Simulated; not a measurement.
# Where Mg_Si puts its levels in the gap of Si3N4 (P6_3/m), part 2 of 2

Charge states of Mg_Si in Si3N4 (P6_3/m), set against the band edges. Model: a cell of 126 host atoms with 1 Si taken out and 1 Mg put in.

Place-levels on PBEsol runs: charge-transition levels and formation energies with image-charge correction and potential alignment at the atomic sites; PAW set soft_1.

So far: The starting structure; The runs of each charge state.

### 3. Placing the levels, PBEsol

A charged cell interacts with its images and the background, and its potential has another zero than the host's. place-levels removes the first by a point-charge model, screened by the static dielectric constant since the ions have relaxed around the charge, and the second by comparing potentials at atoms far from the defect.

The host is a run of the defect-free crystal in the same cutoffs, grids and k-points, so that basis and sampling errors cancel in part in the differences. Its band edges come from a run of the primitive cell that searches the zone for them. The host is run in a cell of 42 atoms on a matching mesh. Chemical potentials are energies per atom of Si (diamond) and Mg (hcp), run with the same functional and cutoff.

levels.point.yaml

```yaml
host:
  run: host.point.run
  levels_from: { run: edges.point.run }
states: [qm2.point.run, qm1_M1.point.run, q0.point.run, q0_M2.point.run, qp1_M1.point.run, qp1_M3.point.run]
geometry_from:
  qm2.point.run: qm2.relax.run
  qm1_M1.point.run: qm1_M1.relax.run
  q0.point.run: q0.relax_smeared.run
  q0_M2.point.run: q0_M2.relax.run
  qp1_M1.point.run: qp1_M1.relax.run
  qp1_M3.point.run: qp1_M3.relax_smeared.run
  host.point.run: host.relax.run
chemical_potentials:
  Si:
    energy: -621.49341
    dataset: <sha256 of the dataset>
  Mg:
    energy: -1912.054729
    dataset: "<sha256 of the dataset>"
epsilon: [4.29, 4.29, 4.37]
static_epsilon: [8.29, 8.29, 8.25]
vertical:
  - { from: qm2.point.run, to: qm2.point_neutral.run }
  - { from: qm1_M1.point.run, to: qm1_M1.point_neutral.run }
  - { from: qp1_M1.point.run, to: qp1_M1.point_neutral.run }
  - { from: qp1_M3.point.run, to: qp1_M3.point_neutral.run }
```

On the command line:

```console
$ dft place-levels levels.point.yaml -- --threads 4 --pin off --max-ram 15073MiB
```

The log of the run:

```text
[... repeated set-up lines and file paths are left out, and long positions are rounded to six places ...]
(+1/0) 0.005 eV beneath the valence edge (-0.248 eV without the band-filling correction), in the valence band
(0/-1) 0.156 eV above the valence edge, 4.031 eV under the conduction edge
(-1/-2) 0.655 eV above the valence edge, 3.531 eV under the conduction edge
formation energy of charge +1: +5.066 eV with the Fermi level at the valence edge
formation energy of charge 0: +5.061 eV with the Fermi level at the valence edge
formation energy of charge -1: +5.216 eV with the Fermi level at the valence edge
formation energy of charge -2: +5.871 eV with the Fermi level at the valence edge
vertical -2 to 0: no energy, since no alignment is typed
  the change from vertical[0].from (qm2.point.run) to vertical[0].to (qm2.point_neutral.run): by its potential at epsilon [4.29, 4.29, 4.37] it stands at 0.350 0.420 0.584, with an rms radius of about 5.4 Å (3.4 3.1 2.8 Å across the planes of the cell's [...]
vertical -1 to 0: no energy, since no alignment is typed
  the change from vertical[1].from (qm1_M1.point.run) to vertical[1].to (qm1_M1.point_neutral.run): by its potential at epsilon [4.29, 4.29, 4.37] it stands at 0.425 0.531 0.583, with an rms radius of about 6.6 Å (4.7 3.4 3.3 Å across the planes of the cell's [...]
vertical +1 to 0: no energy, since no alignment is typed
  the change from vertical[2].from (qp1_M1.point.run) to vertical[2].to (qp1_M1.point_neutral.run): by its spins about the atoms it stands at 0.325 0.337 0.584, with an rms radius of about 2.6 Å (1.4 1.2 1.9 Å across the planes of the cell's vectors); [...]
vertical +1 to 0: no energy, since no alignment is typed
  the change from vertical[3].from (qp1_M3.point.run) to vertical[3].to (qp1_M3.point_neutral.run): by its potential at epsilon [4.29, 4.29, 4.37] it stands at 0.361 0.420 0.596, with an rms radius of about 5.4 Å (3.6 3.0 2.7 Å across the planes of the cell's [...]
  edges by pbesol of host.levels_from (edges.point.run), its mesh sampled to repeats of 26.19 Å (the valence edge +0.130 eV and the conduction edge -0.336 eV from those of the host's own run), gap 4.186 eV; the host is sampled to repeats of 26.41 Å
  the defect's cells are sampled to repeats of 26.41 Å, like sampling
  charge +1: -62257.7628 eV with its correction of +0.058 eV, at epsilon [8.29, 8.29, 8.25], aligned at sites: -0.1598 eV, mean over 89 atomic sites at or beyond 4.37 Å from the defect at [0.3528, 0.4732, 0.5833], with -0.002180 for the charge's moments and [...]
  states[4] (qp1_M1.point.run): levels filled in part (TS 0.007 eV): its energy is of no whole electron's
  charge 0: +0.000 eV for its dipole among its images, +0.001 omitted
  charge -1: -62241.6120 eV with its correction of +0.229 eV, at epsilon [8.29, 8.29, 8.25], aligned at sites: -0.0108 eV, mean over 89 atomic sites at or beyond 4.37 Å from the defect at [0.3528, 0.4732, 0.5833], with +0.011009 for the charge's moments and [...]
  states[1] (qm1_M1.point.run): levels filled in part (TS 0.007 eV): its energy is of no whole electron's
  charge -2: -62232.8349 eV with its correction of +0.812 eV, at epsilon [8.29, 8.29, 8.25], aligned at sites: +0.0305 eV, mean over 89 atomic sites at or beyond 4.37 Å from the defect at [0.3528, 0.4732, 0.5833], with +0.013465 for the charge's moments and [...]
  charge +1: states[5] (qp1_M3.point.run) stands 0.102 eV higher, with a moment of 3.00 μB against 1.00
  states[5] (qp1_M3.point.run): levels filled in part (TS 0.004 eV): its energy is of no whole electron's
  charge 0: states[2] (q0.point.run) stands 0.048 eV higher, with a moment of 0.00 μB against 2.00
  states[2] (q0.point.run): levels filled in part (TS 0.014 eV): its energy is of no whole electron's
  of states[4] (qp1_M1.point.run): it parts from the run at its places by a charge that spreads by about 1.9 Å along one vector (1.5 Å or more is wide), by the spins about the atoms, where the cell does not tell a trapped carrier from a band state. [...]
  of states[1] (qm1_M1.point.run): it parts from the run at its places by a charge that spreads by about 4.7 Å along one vector (2 Å or more is wide), by its potential at epsilon [4.29, 4.29, 4.37], taken for that of held ions (one typed too small widens it), [...]
  of states[0] (qm2.point.run): it parts from the run at its places by a charge that spreads by about 2.8 Å along one vector (1.5 Å or more is wide), by its potential at epsilon [4.29, 4.29, 4.37], taken for that of held ions (one typed too small widens it), [...]
  of states[5] (qp1_M3.point.run): it parts from the run at its places by a charge that spreads by about 3.6 Å along one vector (2 Å or more is wide), by its potential at epsilon [4.29, 4.29, 4.37], taken for that of held ions (one typed too small widens it), [...]
  of states[2] (q0.point.run): its displacements don't fall off away from the defect: farther atoms stand 0.02 Å off the host's places. [...]
  of vertical[0].from (qm2.point.run): it parts from the run at its places by a charge that spreads by about 2.8 Å along one vector (1.5 Å or more is wide), by its potential at epsilon [4.29, 4.29, 4.37], taken for that of held ions (one typed too small [...]
  vertical[0].to (qm2.point_neutral.run): levels filled in part (TS 0.007 eV): its energy is of no whole electron's
  vertical[1].from (qm1_M1.point.run): levels filled in part (TS 0.007 eV): its energy is of no whole electron's
  of vertical[1].from (qm1_M1.point.run): it parts from the run at its places by a charge that spreads by about 4.7 Å along one vector (2 Å or more is wide), by its potential at epsilon [4.29, 4.29, 4.37], taken for that of held ions (one typed too small [...]
  vertical[1].to (qm1_M1.point_neutral.run): levels filled in part (TS 0.011 eV): its energy is of no whole electron's
  vertical[2].from (qp1_M1.point.run): levels filled in part (TS 0.007 eV): its energy is of no whole electron's
  of vertical[2].from (qp1_M1.point.run): its displacements don't fall off away from the defect: farther atoms stand 0.02 Å off the host's places. [...]
  vertical[2].to (qp1_M1.point_neutral.run): levels filled in part (TS 0.014 eV): its energy is of no whole electron's
  of vertical[2].to (qp1_M1.point_neutral.run): its displacements don't fall off away from the defect: farther atoms stand 0.02 Å off the host's places. [...]
  vertical[3].from (qp1_M3.point.run): levels filled in part (TS 0.004 eV): its energy is of no whole electron's
  of vertical[3].from (qp1_M3.point.run): its moments are held at its close (magnetization.spin_locking), by a field of 0.060 eV a Bohr magneton, and its energy and levels are of the state that this holds: a run that lets them go can end lower; [...]
  vertical[3].to (qp1_M3.point_neutral.run): levels filled in part (TS 0.014 eV): its energy is of no whole electron's
```

Elapsed: 1.1 s, on 4 threads of Arm Neoverse V1, shared host.

Levels between the charges placed, in eV above the valence top:

|  | gap (eV) | (+1/0) | (0/−1) | (−1/−2) |
| --- | --- | --- | --- | --- |
| PBEsol | 4.19 | -0.01 | 0.16 | 0.66 |

Corrections by state:

| charge | moment (μB) | image terms and alignment (eV) | band filling (eV) | ε used | over the lowest of its charge, as the program ranks them, band filling apart (eV) |
| --- | --- | --- | --- | --- | --- |
| +1 | 1.0 | 0.058 | -0.243 | principal values (8.25, 8.29, 8.29) | 0.000 |
| 0 | 2.0 | 0.000 | - | - | 0.000 |
| −1 | 1.0 | 0.229 | - | principal values (8.25, 8.29, 8.29) | 0.000 |
| −2 | 0.0 | 0.812 | - | principal values (8.25, 8.29, 8.29) | 0.000 |
| +1 | 3.0 | 0.066 | - | principal values (8.25, 8.29, 8.29) | 0.102 |
| 0 | 0.0 | 0.000 | - | - | 0.048 |

The charged structures listed were also run neutral, and place-levels reads from each pair, by the potential or the spins, how wide the charge is by which they differ; that can be the carrier of either run.

| charge | rms radius (Å) | spread where it is widest against the cell (Å) | wide from (Å) | reading |
| --- | --- | --- | --- | --- |
| +1 | 2.6 | 1.92 | 1.51 | wide |
| −1 | 6.6 | 4.69 | 1.98 | wide |
| −2 | 5.4 | 2.83 | 1.51 | wide |

The neutral runs of these pairs need not share the spin of the lowest neutral state, and very wide values only mean spread over the cell.

From the program's caveats on the states, each cut to its opening words:

- charge +1 (1 μB): it parts from the run at its places by a charge that spreads by about 1.9 Å along one vector (1.5 Å or more is wide), by the spins about the atoms, where the [...]
- charge +1 (1 μB): a band-filling correction moves a carrier to the host's band edge, which changes its energy by -0.243 eV
- charge +1 (1 μB): its alignment with the host at atomic sites is doubtful: the mean over the far sites moves by +0.0757 eV from their farther parts to their nearer, more than [...]
- charge +1 (1 μB), 0: its displacements don't fall off away from the defect: farther atoms stand 0.02 Å off the host's places
- charge −1 (1 μB): it parts from the run at its places by a charge that spreads by about 4.7 Å along one vector (2 Å or more is wide), by its potential at epsilon [4.29, 4.29, [...]
- charge −2: it parts from the run at its places by a charge that spreads by about 2.8 Å along one vector (1.5 Å or more is wide), by its potential at epsilon [4.29, 4.29, [...]
- charge +1 (3 μB): it parts from the run at its places by a charge that spreads by about 3.6 Å along one vector (2 Å or more is wide), by its potential at epsilon [4.29, 4.29, [...]
- charge +1 (3 μB): its alignment with the host at atomic sites is doubtful: the mean over the far sites moves by +0.0766 eV from their farther parts to their nearer, more than [...]
- charge +1 (3 μB): its moments are held at its close (magnetization.spin_locking), by a field of 0.060 eV a Bohr magneton, and its energy and levels are of the state that this [...]

The host's formation energy from the elements is -1.218 eV per atom; it sets how far the chemical potentials can move.

Limit set by the element alone; other compounds of these elements are not counted. Chemical potentials from the elements' reference states: N 0.00 eV, Si -2.84 eV, Mg 0.00 eV. Formation energy by charge state (N-rich; gap 4.19 eV):

| charge | at valence top (eV) | at conduction bottom (eV) | correction included (eV) |
| --- | --- | --- | --- |
| +1 | 2.22 | 6.41 | -0.18 |
| 0 | 2.22 | 2.22 | 0.00 |
| −1 | 2.37 | -1.81 | 0.23 |
| −2 | 3.03 | -5.34 | 0.81 |

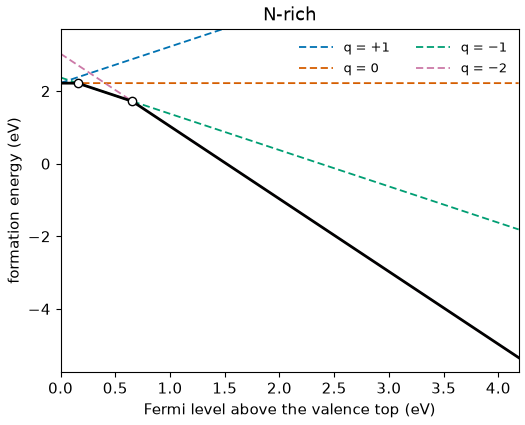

Formation energy against Fermi level; the thick line follows the lowest charge state and circles mark the transition levels.

Limit set by the element alone; other compounds of these elements are not counted. Chemical potentials from the elements' reference states: Si 0.00 eV, N -2.13 eV, Mg 0.00 eV. Formation energies (Si-rich), with the Fermi level at the valence top and at the conduction bottom (gap 4.19 eV):

| charge | at valence top (eV) | at conduction bottom (eV) | correction included (eV) |
| --- | --- | --- | --- |
| +1 | 5.07 | 9.25 | -0.18 |
| 0 | 5.06 | 5.06 | 0.00 |
| −1 | 5.22 | 1.03 | 0.23 |
| −2 | 5.87 | -2.50 | 0.81 |

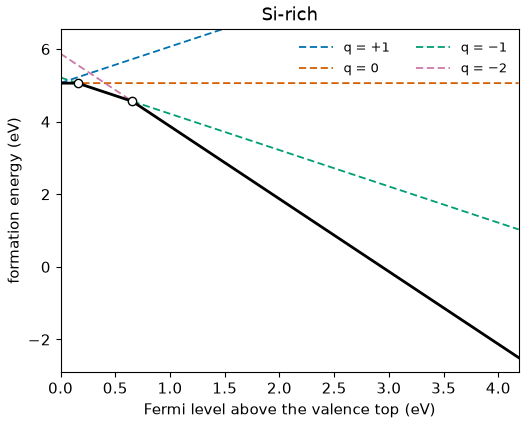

Formation energy against Fermi level; the thick line follows the lowest charge state and circles mark the transition levels.

The charge transition levels (eV, zero at the valence-band top of the host):

|  | conduction bottom | valence top |
| --- | --- | --- |
| Mg_Si | 4.19 | 0.00 |

|  | level | energy (eV) |
| --- | --- | --- |
| Mg_Si | (+1/0) | -0.01 |
| Mg_Si | (0/−1) | 0.16 |
| Mg_Si | (−1/−2) | 0.66 |

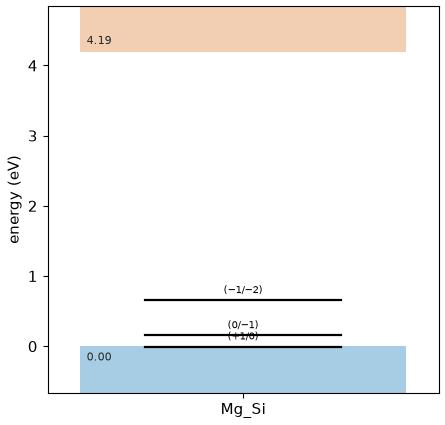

Charge transition levels. Shaded: valence and conduction bands.

### 4. Results

* gap of the host: 4.19 eV (PBEsol)
* level (plus 1/0): 0.01 eV below the valence top (-0.25 eV above the valence top without the band-filling term)
* level (0/minus 1): 0.16 eV above the valence top
* level (minus 1/minus 2): 0.66 eV above the valence top
* lowest of the charges placed, just above the valence top (0.02 eV): 0
* lowest of the charges placed, just below the conduction bottom (0.02 eV): −2
* lowest formation energy at mid-gap of the charges run, N-rich: -1.16 eV
* lowest formation energy at mid-gap of the charges run, Si-rich: 1.69 eV

**Reading.** Of the charges placed (−2, −1, 0 and +1), the lowest changes at 0.16 eV (0/−1) and 0.66 eV (−1/−2) above the valence top, in a gap of 4.19 eV. (0/−1) lies nearer to a band edge than the share of the finite-size correction in it (0.23 eV), and that correction holds for a localised charge alone. Charges below −2 were not placed, so these runs say nothing of levels that involve them. States placed: +1 at 1 μB and 3 μB; 0 at 2 μB and 0 μB; −1 at 1 μB; −2 at 0 μB. Other spin states or structures, where not listed, weren't placed. The program finds carriers beyond a band edge of the host and adds a band-filling term at charge +1 (-0.24 eV); steps to such a charge show no bound level, and a defect level inside a band would be read the same way. Mg is taken at its element; compounds, which aren't counted here, bound the chemical potentials and would shift these formation energies. The program doubts the alignment of potentials for at least one state, a sign that the cell is small. What this leaves open: the images are only 8.7 Å apart; PBEsol makes the gap too small and tends to spread out bound carriers; where a gas molecule sets a chemical potential or the host's formation energy, its binding is uncorrected; force components of up to 0.16 eV/Å remain in a run at the final settings.

[Logs are printed without paths, hosts, clocks, repeated set-up lines and the standing remarks that a program may print on its own settings, such as how far it seeks lower states.]

[Hosts, paths, dates, database ids (printed as entryN), source tags and the programs' standing remarks are cut or masked in the printed files.]

[Where a table of states has a column of steps, it counts the stored structures, which are thinned; the runs took as many ionic steps or more.]

[A defect's name tells the site on which it was built; relaxed atoms can leave that site.]

[For some hosts the program warned that the k-mesh of the response run may be too coarse for force constants and the static dielectric constant; such warnings are not shown here.]
